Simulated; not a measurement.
# Li_i (6-fold void) in BaLiF3 (Pm-3m), charge 0

One charge state (0) of a self-interstitial in BaLiF3 (Pm-3m), run in a cell of 80 host atoms with 1 Li put in.

Main program and level: unnamed code; plane-wave PAW DFT, PBEsol; relaxation and single points of a defect supercell.

## Step 1: The structure

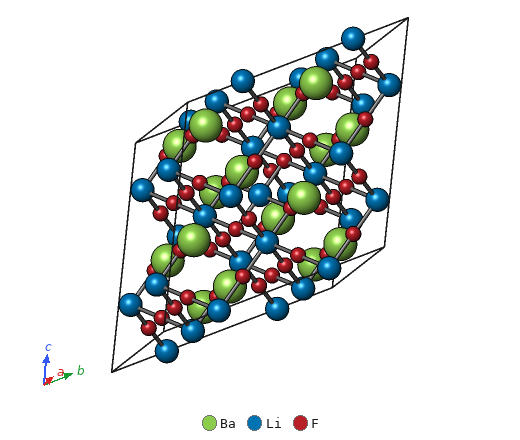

The cell as given, slightly off an axis (barium green, lithium blue, fluorine red). Some periodic images of atoms are drawn too.

The cell holds 81 atoms: 16 Ba, 17 Li and 48 F. Cell: a = 11.197 Å, b = 11.197 Å, c = 11.197 Å, α = 60.0°, β = 60.0°, γ = 60.0°. It derives from BaLiF3 (space group Pm-3m). Nearest the centre at fractional (0.625, 0.375, 0.625): Li81 at 0.00 Å, F55 at 1.98 Å, F76 at 1.98 Å, F58 at 1.98 Å, Ba71 at 1.98 Å, F77 at 1.98 Å, Ba52 at 1.98 Å, Li14 at 2.80 Å.

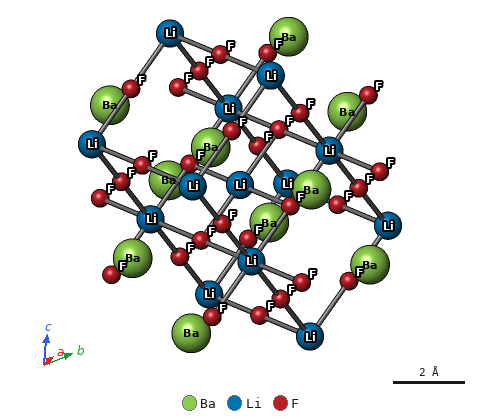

The atoms within 5 Å of the centre.

Structure file:

```xyz
81
Lattice="0.0000 7.9172 7.9172 7.9172 0.0000 7.9172 7.9172 7.9172 0.0000" Properties=species:S:1:pos:R:3 pbc="T T T"
Ba    0.0000    0.0000    0.0000
Ba    3.9586    3.9586    3.9586
Li    1.9793    1.9793    1.9793
Li    5.9379    5.9379    5.9379
F     3.9586    1.9793    1.9793
F     0.0000    1.9793    1.9793
F     1.9793    1.9793    0.0000
F     1.9793    1.9793    3.9586
F     1.9793    0.0000    1.9793
F     1.9793    3.9586    1.9793
Ba    3.9586    3.9586    0.0000
Ba    7.9172    7.9172    3.9586
Li    5.9379    5.9379    1.9793
Li    9.8965    9.8965    5.9379
F     7.9172    5.9379    1.9793
F     3.9586    5.9379    1.9793
F     5.9379    5.9379    0.0000
F     5.9379    5.9379    3.9586
F     5.9379    3.9586    1.9793
F     5.9379    7.9172    1.9793
Ba    3.9586    0.0000    3.9586
Ba    7.9172    3.9586    7.9172
Li    5.9379    1.9793    5.9379
Li    9.8965    5.9379    9.8965
F     7.9172    1.9793    5.9379
F     3.9586    1.9793    5.9379
F     5.9379    1.9793    3.9586
F     5.9379    1.9793    7.9172
F     5.9379    0.0000    5.9379
F     5.9379    3.9586    5.9379
Ba    7.9172    3.9586    3.9586
Ba   11.8758    7.9172    7.9172
Li    9.8965    5.9379    5.9379
Li   13.8551    9.8965    9.8965
F    11.8758    5.9379    5.9379
F     7.9172    5.9379    5.9379
F     9.8965    5.9379    3.9586
F     9.8965    5.9379    7.9172
F     9.8965    3.9586    5.9379
F     9.8965    7.9172    5.9379
Ba    0.0000    3.9586    3.9586
Ba    3.9586    7.9172    7.9172
Li    1.9793    5.9379    5.9379
Li    5.9379    9.8965    9.8965
F     3.9586    5.9379    5.9379
F     0.0000    5.9379    5.9379
F     1.9793    5.9379    3.9586
F     1.9793    5.9379    7.9172
F     1.9793    3.9586    5.9379
F     1.9793    7.9172    5.9379
Ba    3.9586    7.9172    3.9586
Ba    7.9172   11.8758    7.9172
Li    5.9379    9.8965    5.9379
Li    9.8965   13.8551    9.8965
F     7.9172    9.8965    5.9379
F     3.9586    9.8965    5.9379
F     5.9379    9.8965    3.9586
F     5.9379    9.8965    7.9172
F     5.9379    7.9172    5.9379
F     5.9379   11.8758    5.9379
Ba    3.9586    3.9586    7.9172
Ba    7.9172    7.9172   11.8758
Li    5.9379    5.9379    9.8965
Li    9.8965    9.8965   13.8551
F     7.9172    5.9379    9.8965
F     3.9586    5.9379    9.8965
F     5.9379    5.9379    7.9172
F     5.9379    5.9379   11.8758
F     5.9379    3.9586    9.8965
F     5.9379    7.9172    9.8965
Ba    7.9172    7.9172    7.9172
Ba   11.8758   11.8758   11.8758
Li    9.8965    9.8965    9.8965
Li   13.8551   13.8551   13.8551
F    11.8758    9.8965    9.8965
F     7.9172    9.8965    9.8965
F     9.8965    9.8965    7.9172
F     9.8965    9.8965   11.8758
F     9.8965    7.9172    9.8965
F     9.8965   11.8758    9.8965
Li    7.9172    9.8965    7.9172
```

The host's dielectric constants go in as inputs: 2.69 for the electrons alone, 15.66 with the ions, from a response run on this crystal (DFPT, PBEsol) at that run's own cell.

The cell's shortest repeat is 11.2 Å.

Spin is on, and the cell's moment is fixed at 1 μB.

## Step 2: Relaxation, PBEsol

Random displacements of about 0.05 Å break the site symmetry at the start, so that the relaxation can reach a distorted minimum if there is one. Forces are taken at one point at (¼, ¼, ¼). The electron count is odd, so at least one spin is unpaired; this run locks the moment at 1 μB.

Input file q0_M1.relax/input.yaml:

```yaml
crystal:
  lattice:
    - [0.0, 3.95861044, 3.95861044]
    - [3.95861044, 0.0, 3.95861044]
    - [3.95861044, 3.95861044, 0.0]
  atoms:
    - { symbol: Ba, position: [0.0, 0.0, 0.0] }
    - { symbol: Ba, position: [0.5, 0.5, 0.5] }
    - { symbol: Li, position: [0.25, 0.25, 0.25] }
    - { symbol: Li, position: [0.75, 0.75, 0.75] }
    - { symbol: F, position: [0.0, 0.5, 0.5] }
    - { symbol: F, position: [0.5, 0.0, 0.0] }
    - { symbol: F, position: [0.0, 0.0, 0.5] }
    - { symbol: F, position: [0.5, 0.5, 0.0] }
    - { symbol: F, position: [0.0, 0.5, 0.0] }
    - { symbol: F, position: [0.5, 0.0, 0.5] }
  supercell: [2, 2, 2]
  defects: [{ interstitial: { symbol: Li, position: [0.625, 0.375, 0.625] } }]
basis:
  ecutwfc: 420
  xc_grid: 2
hamiltonian:
  xc: pbesol
kpoints:
  mp_grid: { grid: [1, 1, 1], shift: [0.25, 0.25, 0.25] }
magnetization:
  spin_polarized: true
  initial_magnetization: 1
  spin_locking: { lock_magnetization: hard }
scf:
  occupations: { method: fixed }
  max_iter: 100
output:
  forces: true
  charged_corrections: { epsilon: 2.69, static_epsilon: 15.66 }
relax:
  f_tol: 0.02
  max_steps: 80
  random_displacement: { amplitude: 0.05, seed: 6848 }
checkpoint:
  write: "../q0_M1.relax.run"
  compress: false
  write_wavefunctions: true
  write_every: 100000
```

Run with:

```
$ dft run input.yaml --threads 4 --pin off --max-ram 7536MiB --backend cpu --events-out ev --progress --plain --runs-dir out
```

Numbers of over 12 decimals in the logs are rounded to 6 here.

What it wrote:

```text
[... repeated set-up lines and file paths are left out, and long positions are rounded to six places ...]
Engine: dft, x86_64-unknown-linux-gnu
Pseudopotentials: kind: paw
Pseudopotential: Ba, paw, valence charge 10, recommended cutoff 420 eV (normal), Ba.paw
Pseudopotential: Li, paw, valence charge 3, recommended cutoff 420 eV (normal), Li.paw
Pseudopotential: F, paw, valence charge 7, recommended cutoff 420 eV (normal), F.paw
Functional definition: PBEsol
  exchange = pbesol_x
  correlation = pbesol_c
Crystal: 81 atoms, lattice volume = 992.541 Å³
Basis set: ecut = 420 eV, 19579 PW (Γ), exchange–correlation on 150×150×150 points (8 copies of the dense FFT grid, shifted against one another)
Bands: 355, of which v1, the nominal top of the filled ones, is band 274 counted from 1 (273 counted from 0)
Symmetry: 1 space group operations
k-points: 1
Non-local potential: Ba, projectors of the file, l = 0: 3, l = 1: 2, l = 2: 2, l = 3: 2
Non-local potential: Li, projectors of the file, l = 0: 3, l = 1: 2, l = 2: 1
Non-local potential: F, projectors of the file, l = 0: 2, l = 1: 2, l = 2: 1
PAW form: soft (Blöchl's): semilocal exchange-correlation on the pseudo side does not see the compensation charge
PAW frozen core: Ba, regenerated for the run's functional, and the local potential with it (the file was generated under x = pbe(κ = 0.804, μ = 0.219515), c = pbe(β = 0.066725))
PAW frozen core: F, regenerated for the run's functional, and the local potential with it (the file was generated under x = pbe(κ = 0.804, μ = 0.219515), c = pbe(β = 0.066725))
PAW one-centre angular grid: Ba, 194 points (default); XC on 64 Gauss nodes
PAW one-centre angular grid: Li, 110 points (default); XC on 64 Gauss nodes
PAW one-centre angular grid: F, 110 points (default); XC on 64 Gauss nodes
Initial density: superposition of atomic densities (chi_scale 0.1, normalization cell, long waves kept (reshape's long-wave potential 0.13 eV rms))
Starting moments: Σ|m| = 1 μB on 81 of 81 sites
Initial wavefunctions: pseudopotential atomic-orbital guess
Functional: x = pbesol(κ = 0.804, μ = 0.123457), c = pbesol(β = 0.046)
SCF iter   1: F=—  HF=-135867.639727 eV  |F-HF|=—  |Δ(HF+E_count)|=         —  Δρ=7.32e-2 (↑7.32e-2 ↓7.13e-2)  dr2=1.97e2  dr2_m=1.10e-1  M=1.000 μB ∫|m|=1.045 μB  β_m=0.30  ethr=3.10e-3  ⟨swp⟩=8.0  Hψ=2638  notcnv=0  defer=156
preconditioner: auto → Resta (q_TF=auto, 2.470 Å⁻¹)  ε∞=4.2  [insulator: Δε(μ)=0.532 eV  Ē_g=14.370 eV  n_scr=258 (ndim 8)  ℏωp=25.8 eV  f_vac=0.000  ε∞_Penn≈4.2]
spin=Collinear: Resta preconditioning applied to the charge; magnetization (m = ρ↑ − ρ↓) channel mixes plain (no charge-response kernel on spin).
SCF iter   2: F=—  HF=-135824.287017 eV  |F-HF|=—  |Δ(HF+E_count)|=    4.34e1  Δρ=2.25e-2 (↑2.25e-2 ↓2.20e-2)  dr2=3.07e1  dr2_m=1.40e-2  M=1.000 μB ∫|m|=1.017 μB  β_m=0.37  ethr=3.10e-3  ⟨swp⟩=5.5  Hψ=1254  notcnv=0  defer=154
SCF iter   3: F=—  HF=-135817.061130 eV  |F-HF|=—  |Δ(HF+E_count)|=    7.23e0  Δρ=1.09e-2 (↑1.05e-2 ↓1.09e-2)  dr2=7.08e0  dr2_m=1.04e-2  M=1.000 μB ∫|m|=1.025 μB  β_m=0.68  ethr=3.10e-3  ⟨swp⟩=3.5  Hψ=1062  notcnv=0  defer=157
SCF iter   4: F=—  HF=-135814.655157 eV  |F-HF|=—  |Δ(HF+E_count)|=    2.41e0  Δρ=2.82e-3 (↑2.82e-3 ↓2.63e-3)  dr2=1.93e-1  dr2_m=2.82e-3  M=1.000 μB ∫|m|=1.145 μB  β_m=0.70  ethr=1.29e-3  ⟨swp⟩=4.5  Hψ=1183  notcnv=0  defer=159
SCF iter   5: F=—  HF=-135814.654706 eV  |F-HF|=—  |Δ(HF+E_count)|=   4.52e-4  Δρ=1.36e-3 (↑1.36e-3 ↓1.28e-3)  dr2=4.83e-2  dr2_m=5.41e-4  M=1.000 μB ∫|m|=1.130 μB  β_m=0.77  ethr=3.53e-5  ⟨swp⟩=4.5  Hψ=1261  notcnv=0  defer=159
SCF iter   6: F=—  HF=-135814.658309 eV  |F-HF|=—  |Δ(HF+E_count)|=   3.60e-3  Δρ=7.17e-4 (↑7.17e-4 ↓7.08e-4)  dr2=1.24e-2  dr2_m=4.65e-5  M=1.000 μB ∫|m|=1.122 μB  β_m=0.70  ethr=8.84e-6  ⟨swp⟩=5.5  Hψ=1087  notcnv=0  defer=159
SCF iter   7: F=—  HF=-135814.656389 eV  |F-HF|=—  |Δ(HF+E_count)|=   1.92e-3  Δρ=1.09e-4 (↑1.09e-4 ↓9.31e-5)  dr2=4.19e-4  dr2_m=8.90e-6  M=1.000 μB ∫|m|=1.122 μB  β_m=0.85  ethr=2.27e-6  ⟨swp⟩=3.0  Hψ=1045  notcnv=0  defer=159
SCF iter   8: F=—  HF=-135814.657663 eV  |F-HF|=—  |Δ(HF+E_count)|=   1.27e-3  Δρ=4.05e-5 (↑4.05e-5 ↓3.95e-5)  dr2=4.70e-5  dr2_m=9.08e-8  M=1.000 μB ∫|m|=1.122 μB  β_m=0.82  ethr=7.65e-8  ⟨swp⟩=3.0  Hψ=1254  notcnv=0  defer=159
SCF iter   9: F=—  HF=-135814.657658 eV  |F-HF|=—  |Δ(HF+E_count)|=   5.84e-6  Δρ=2.34e-5 (↑2.28e-5 ↓2.34e-5)  dr2=1.42e-5  dr2_m=3.39e-8  M=1.000 μB ∫|m|=1.121 μB  β_m=0.76  ethr=1.83e-9  ⟨swp⟩=5.0  Hψ=2215  notcnv=0
SCF iter  10: F=-135814.657655 eV  HF=-135814.657655 eV  |F-HF|=4.90e-7  |Δ(HF+E_count)|=   2.25e-6  Δρ=6.05e-6 (↑5.87e-6 ↓6.05e-6)  dr2=1.22e-6  dr2_m=8.15e-9  M=1.000 μB ∫|m|=1.121 μB  ethr=1.83e-9  ⟨swp⟩=4.0  Hψ=1814  notcnv=0
SCF 1 converged in 10 iterations: F = -135814.657655 eV  dr2 = 1.22e-6
  greatest PAW one-centre occupation: 1.001 electrons in one spin orbital (limit 2), on the Li atom at site 80 (counted from 0), in its partial waves of l = 0
relax step   1: F+E_penalty+E_count = -135814.65765476 eV  Δ(F+E_penalty+E_count) = +0.000e0 eV  max|allowed force component| = 6.976e0 eV/Å  Δτ_max = 0.0000 Å  (10 SCF iters, dr2 threshold 1.00e-5 eV, accepted)
[... the SCF cycles and remarks between the steps are left out from here to the last step ...]
relax step   2: F+E_penalty+E_count = -135816.91284748 eV  Δ(F+E_penalty+E_count) = -2.255e0 eV  max|allowed force component| = 3.074e0 eV/Å  Δτ_max = 0.1950 Å  (9 SCF iters, dr2 threshold 1.00e-4 eV, accepted)
relax step   3: F+E_penalty+E_count = -135817.79552020 eV  Δ(F+E_penalty+E_count) = -8.827e-1 eV  max|allowed force component| = 4.347e-1 eV/Å  Δτ_max = 0.1949 Å  (6 SCF iters, dr2 threshold 1.00e-4 eV, accepted)
relax step   4: F+E_penalty+E_count = -135818.12160276 eV  Δ(F+E_penalty+E_count) = -3.261e-1 eV  max|allowed force component| = 2.390e-1 eV/Å  Δτ_max = 0.1400 Å  (7 SCF iters, dr2 threshold 1.18e-5 eV, accepted)
relax step   5: F+E_penalty+E_count = -135818.14146933 eV  Δ(F+E_penalty+E_count) = -1.987e-2 eV  max|allowed force component| = 5.298e-2 eV/Å  Δτ_max = 0.0398 Å  (6 SCF iters, dr2 threshold 3.57e-6 eV, accepted)
SCF iter   1: F=—  HF=-135818.141656 eV  |F-HF|=—  |Δ(HF+E_count)|=         —  Δρ=1.90e-4 (↑1.90e-4 ↓1.82e-4)  dr2=1.38e-3  dr2_m=4.06e-6  M=1.000 μB ∫|m|=1.101 μB  β_m=0.30  ethr=3.74e-6  ⟨swp⟩=5.0  Hψ=1381  notcnv=0  defer=159
SCF iter   2: F=—  HF=-135818.141461 eV  |F-HF|=—  |Δ(HF+E_count)|=   1.95e-4  Δρ=1.33e-4 (↑1.33e-4 ↓1.27e-4)  dr2=6.95e-4  dr2_m=1.96e-6  M=1.000 μB ∫|m|=1.101 μB  β_m=0.65  ethr=2.52e-7  ⟨swp⟩=1.0  Hψ=732  notcnv=0  defer=159
SCF iter   3: F=—  HF=-135818.141269 eV  |F-HF|=—  |Δ(HF+E_count)|=   1.92e-4  Δρ=1.82e-5 (↑1.82e-5 ↓1.78e-5)  dr2=1.16e-5  dr2_m=3.69e-8  M=1.000 μB ∫|m|=1.101 μB  β_m=0.69  ethr=1.27e-7  ⟨swp⟩=2.0  Hψ=931  notcnv=0  defer=149
SCF iter   4: F=—  HF=-135818.142470 eV  |F-HF|=—  |Δ(HF+E_count)|=   1.20e-3  Δρ=9.54e-6 (↑9.45e-6 ↓9.54e-6)  dr2=2.84e-6  dr2_m=5.57e-9  M=1.000 μB ∫|m|=1.101 μB  β_m=0.70  ethr=2.11e-9  ⟨swp⟩=2.0  Hψ=1042  notcnv=0  defer=149
SCF iter   5: F=—  HF=-135818.142470 eV  |F-HF|=—  |Δ(HF+E_count)|=   1.71e-7  Δρ=2.24e-6 (↑2.24e-6 ↓2.20e-6)  dr2=1.76e-7  dr2_m=8.57e-10  M=1.000 μB ∫|m|=1.101 μB  β_m=0.76  ethr=5.20e-10  ⟨swp⟩=2.0  Hψ=1108  notcnv=0  defer=149
SCF iter   6: F=-135818.142470 eV  HF=-135818.142470 eV  |F-HF|=4.42e-9  |Δ(HF+E_count)|=   4.30e-8  Δρ=7.75e-7 (↑7.75e-7 ↓7.72e-7)  dr2=1.55e-8  dr2_m=2.26e-10  M=1.000 μB ∫|m|=1.101 μB  ethr=1.83e-11  ⟨swp⟩=3.5  Hψ=1813  notcnv=0
SCF 6 converged in 6 iterations: F = -135818.142470 eV  dr2 = 1.55e-8
relax step   6: F+E_penalty+E_count = -135818.14247027 eV  Δ(F+E_penalty+E_count) = -1.001e-3 eV  max|allowed force component| = 5.115e-3 eV/Å  Δτ_max = 0.0053 Å  (6 SCF iters, accepted)
NSCF: frozen V_eff on 1 k-points
the band table was solved once a step of the walk had ended and its energy, with any forces and stress, was formed, with the checks that follow a solve (3189 applications of the Hamiltonian). They found nothing against the state; [...]
SCF converged after 6 iterations
Stability checked in part: among states of this total moment the steps that led to this state did not find it unstable. No probe was made; neither looks for a lower state of another moment (fixed_total_moment; see scf.lower_state_search)
Magnetization: 1.0000 μB (274.0000 up, 273.0000 down)
Absolute magnetization: 1.1131 μB (∫|ρ↑−ρ↓|, with the PAW one-centre terms)
Spin contamination: 0.0007 ħ² per cell (⟨S²⟩ above its minimum at these occupations)
Per-site moments (μB) at R_I (Å): [(0.039613, 1.125546), (0.00949827, 1.129854), (-1.7900064555312161e-6, 0.800967), [... 78 left out ...]
Free energy (F): -135818.142470 eV
Harris-Foulkes:  -135818.142470 eV  (|F-HF|=4.42e-9)
Internal energy: -135818.142470 eV  (E = F + TS)
E sigma→0 (E₀):  -135818.142470 eV
Fermi energy:    11.733826 (↑ 11.733826, ↓ 5.078089) eV
--- Per-component energies (eV) ---
  E_band       = -2309.417380
  E_kinetic    = 13051.813148
  E_local      = -30245.936201  (includes V_loc(G=0)·N_el)
  E_nonlocal   = 3913.612881
  E_hartree    = 11136.703212
  E_xc         = -6684.979026
  E_vxc        = -7351.816925  (∫ρ·V_xc dr)
  E_paw        = -91877.035028  (= ΣΔE_a)
  E_vpaw       = -3950.600098  (= ΣTr[D̂ρ^β])
  E_aug_tail   = 0.098501  (compensation charges beyond the density's cutoff)
  E_ewald      = -35116.880133
  E_core_change = 4.460177  (= ΣΔE_core)
  E_smearing   = -0.000000  (= −TS)
  E_closure    = -0.000000  (closes the sum)
  Σ components = -135818.142470   (vs F -135818.142470, Δ=0.00e0)
--- Forces (eV/Å), atoms counted from 1 ---
  atom   1  Ba     0.00062317    -0.00192444     0.00139179
  atom   2  Ba     0.00094483    -0.00020563     0.00152417
  [... 11 atoms left out ...]
  atom  14  Li    -0.00029418    -0.00035829     0.00137388
  [... 29 atoms left out ...]
  atom  44  Li     0.00167023     0.00024692     0.00009563
  [... 7 atoms left out ...]
  atom  52  Ba     0.00095159    -0.00185455     0.00140476
  [... 2 atoms left out ...]
  atom  55  F     -0.00017436    -0.00034703     0.00174303
  [... 2 atoms left out ...]
  atom  58  F      0.00108866    -0.00100212     0.00050371
  [... 12 atoms left out ...]
  atom  71  Ba    -0.00440132    -0.00098986    -0.00511432
  [... 1 atom left out ...]
  atom  73  Li    -0.00040704     0.00029585    -0.00064501
  [... 2 atoms left out ...]
  atom  76  F     -0.00014180     0.00190726     0.00333530
  atom  77  F      0.00237201     0.00191745     0.00053309
  [... 3 atoms left out ...]
  atom  81  Li    -0.00180439     0.00034335    -0.00435719
  max |Σ_I F_I| component: 2.50e-5 eV/Å
--- Band table (eV) ---
  k-point 0 ↑: bands = ["-36.5714", "-34.9887", "-34.9879", "-34.9873", [... 347 left out ...] "16.5487", "16.5579", "16.5581", "16.5659"]
  k-point 0 ↓: bands = ["-36.5534", "-34.9887", "-34.9879", "-34.9873", [... 347 left out ...] "16.5832", "16.5950", "16.6070", "16.6230"]
--- Relaxed structure (6 steps of the walk, 6 accepted, 0 SCFs on fresh bases) ---
  F+E_penalty+E_count = -135818.14247027 eV   max|allowed force component| = 5.115e-3 eV/Å
  atoms:
    - { symbol: Ba, position: [0.009162, -0.008537, 0.009169] }
    - { symbol: Ba, position: [0.249549, 0.250551, 0.249519] }
    [... 11 atoms left out ...]
    - { symbol: Li, position: [0.377648, 0.375239, 0.872192] }
    [... 29 atoms left out ...]
    - { symbol: Li, position: [0.872227, 0.375251, 0.377577] }
    [... 7 atoms left out ...]
    - { symbol: Ba, position: [0.783416, 0.217638, 0.783399] }
    [... 2 atoms left out ...]
    - { symbol: F, position: [0.506255, 0.258557, 0.741597] }
    [... 2 atoms left out ...]
    - { symbol: F, position: [0.741569, 0.258625, 0.506113] }
    [... 12 atoms left out ...]
    - { symbol: Ba, position: [0.466478, 0.532946, 0.466470] }
    [... 1 atom left out ...]
    - { symbol: Li, position: [0.625112, 0.622363, 0.625071] }
    [... 2 atoms left out ...]
    - { symbol: F, position: [0.743556, 0.492013, 0.508167] }
    - { symbol: F, position: [0.508336, 0.491889, 0.743610] }
    [... 3 atoms left out ...]
    - { symbol: Li, position: [0.625011, 0.375298, 0.624855] }
```

The job ended after 100 s (4 threads of Intel Xeon 6975P-C (Granite Rapids), shared host; peak memory 3.9 GiB; 6.4 min of CPU time).

The steps of the relaxation:

```csv
step,energy less that of the first step (eV),largest force component (eV/Å)
1,0.0000,6.9763
2,-2.2552,3.0738
3,-3.1379,0.4348
4,-3.4639,0.2390
5,-3.4838,0.0530
6,-3.4848,0.0051
```

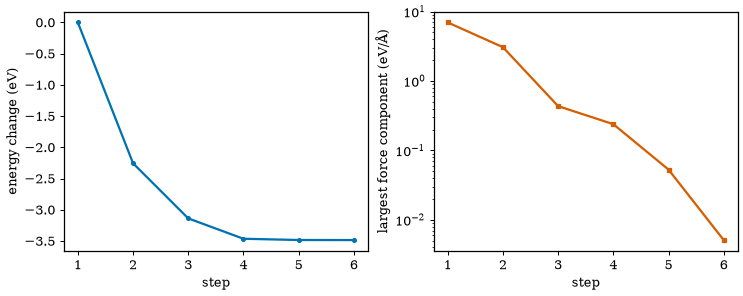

Energy and largest force along the relaxation.

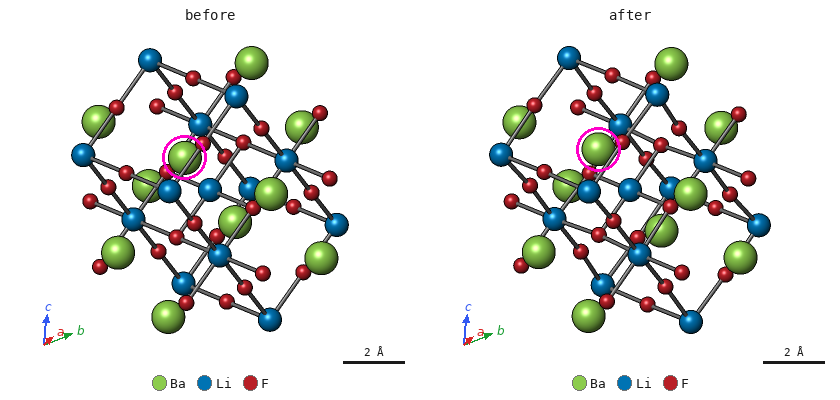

Before and after: the atoms that start within 5 Å of the centre. Ba52, which moves most, is ringed if it is among them.

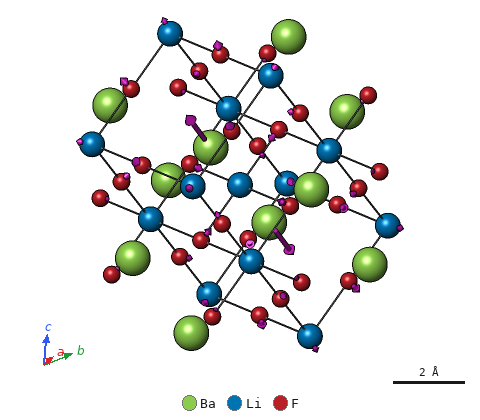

Displacements in the relaxation from the typed sites near the centre, exaggerated, the mean shift taken out; the longest in the cell stands for 0.53 Å.

The atoms that moved most (Å, from the sites as typed, ahead of the random displacement, the mean shift of all atoms taken out):

```csv
atom,dx,dy,dz,length
Ba52,0.007,0.530,0.007,0.530
Ba71,-0.006,-0.530,-0.006,0.530
Ba22,-0.004,-0.147,-0.003,0.147
Ba1,0.004,0.146,0.003,0.147
F15,0.001,0.130,0.045,0.138
F17,-0.037,0.132,0.002,0.138
F38,0.037,-0.132,-0.002,0.137
F65,-0.002,-0.132,0.037,0.137
```

The largest force component ends at 0.0051 eV/Å, within the tolerance of 0.02 eV/Å. The energy fell by 3.48 eV, counted from the randomly displaced start.

Neighbours of Li81 at the end:

```csv
atom,distance (Å)
F76,1.863
F77,1.863
F58,1.864
F55,1.865
Ba71,2.509
Ba52,2.509
Li73,2.768
Li44,2.768
Li53,2.769
Li14,2.769
```

(Part 1 of 2 ends here.)

[Logs are printed without paths, hosts, clocks, repeated set-up lines and the standing remarks that a program may print on its own settings, such as how far it seeks lower states.]

[Hosts, paths, dates, database ids (printed as entryN), source tags and the programs' standing remarks are cut or masked in the printed files.]

[A defect's name tells the site on which it was built; relaxed atoms can leave that site.]

[For some hosts the program warned that the k-mesh of the response run may be too coarse for force constants and the static dielectric constant; such warnings are not shown here.]
